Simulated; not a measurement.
# Density of states of Cu₃Pd

Cu₃Pd, tetragonal, space group P4/mmm (No. 123), a = 3.697 Å and c = 3.659 Å. Calculated with the r²SCAN functional (a plane-wave cutoff of 500 eV and 10 × 10 × 10 k-points); the density of states was taken on 14 × 14 × 14 k-points. Zero is the Fermi level. Much of the empty weight without a curve is what the projection leaves unassigned; the run counts them as Cu 4p and Pd 5p, though other empty shells have a part in them.

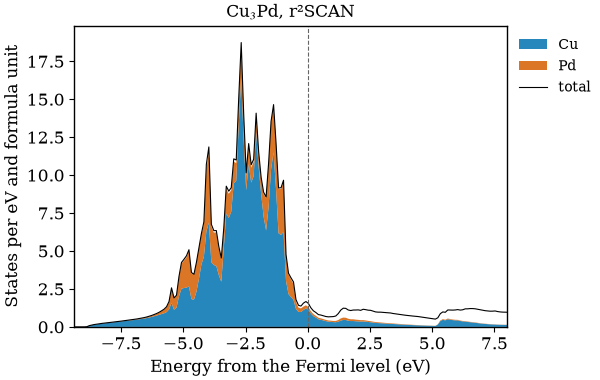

At the Fermi level lie 1.6 states per eV and formula unit, a mix of Cu 4s (39 %), Cu 3d (32 %) and Pd 4d (12 %). Between −8.8 and −0.1 eV lie 9.8 filled Cu 3d states per atom, on average at −2.6 eV. The tallest filled peak in the plot stands near −2.7 eV and is mostly Cu 3d (85 %) with Pd 4d (11 %).

Run time: 14 s on 4 threads of Intel Xeon Platinum 8559C (Emerald Rapids), shared host (SCF, states at listed k-points, bands and DOS, r2SCAN, Cu3Pd, 4 atoms, k-mesh 10×10×10, cutoff 500 eV, dense mesh 14×14×14).
